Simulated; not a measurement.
# Optical absorption of ZrSe₂ by r²SCAN, LDA and PBEsol

ZrSe₂ (space group P3̄m1, No. 164), with a = 3.811 Å and c = 6.400 Å. The same cell was run with r²SCAN, LDA and PBEsol on 12 × 12 × 5 k-points with the bands interpolated in between, from independent transitions between the bands. The plot shows ε₂ for a field across the optic axis.

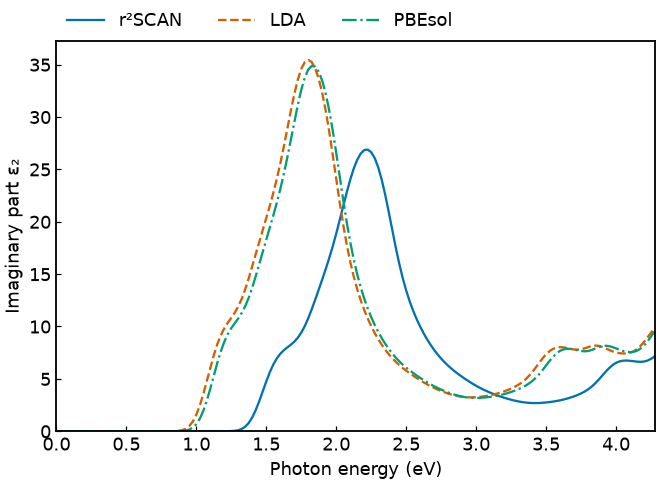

```
functional  smallest vertical gap (eV)  ε∞, field across the optic axis  one peak of ε₂ (eV)
    r²SCAN                        1.43                            12.25                  2.2
       LDA                        1.03                            16.84                  1.8
    PBEsol                        1.07                            16.33                  1.8
```

r²SCAN opens the widest vertical gap, 1.43 eV, 0.40 eV more than LDA, and has the lowest ε∞. Excitons are missing, so measured absorption is stronger near its onset. Local fields are left out. With r²SCAN the smallest gap of all, 0.76 eV, is indirect; the weak absorption that sets in there needs phonons and is missing here. All of these functionals as a rule give too small a gap.

Unless a measurement is named, the values are calculated.

What the underlying runs cost (SCF, optical response and bands, ZrSe2, 3 atoms, k-mesh 7×7×4, dense mesh 12×12×5), all on 4 threads of Intel Xeon at 2.50GHz (Skylake/Cascade Lake), shared host:

| level | cutoff | wall time |
| --- | --- | --- |
| PBEsol | 420 eV | 2.2 min |
| LDA | 420 eV | 2 min |
| r2SCAN | 500 eV | 2.7 min |
